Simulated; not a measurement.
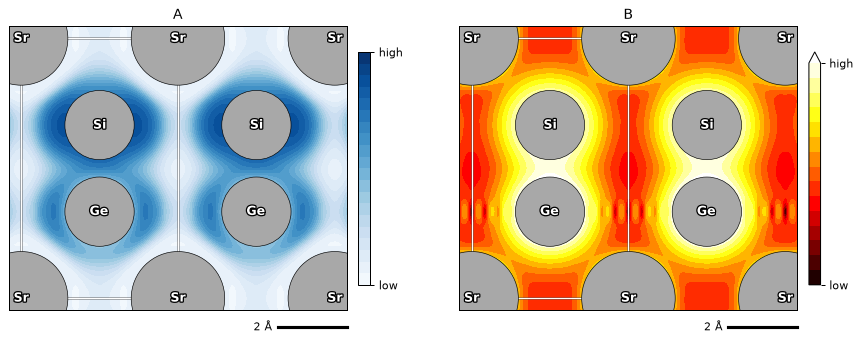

SrSiGe: 2 fields on the (110) plane of the conventional cell, with unlabelled colour scales. Grey discs cover the atomic cores.

Space group P-6m2; a structure from a database of computed crystals, not necessarily the ambient phase.

These are results of an electronic-structure code, DFT PBEsol, plane waves, PAW, not measurements.

### Which field does each panel show? The fields are: electron localisation function and valence pseudo-density.

Panel A: electron localisation function. Panel B: valence pseudo-density. From the grid: Si–Ge (2.50 Å): ρ is about 0.41 e/Å³ halfway; the ELF peaks at about 0.80 in the valence shell of Si, 0.9 Å from its nucleus, and is about 0.70 at the midpoint. Sr–Ge (3.38 Å): the density is about 0.1 e/Å³ at the midpoint; the ELF peaks at about 0.55 in the valence shell of Ge, 1.3 Å from its nucleus, and drops to about 0.05 between the two atoms; no shared electron pair shows on this line.

The run behind this (3 atoms in its input) needed 6.4 s on one thread of Arm Neoverse V1. The host was shared, so the time is rough. The program was a development build.
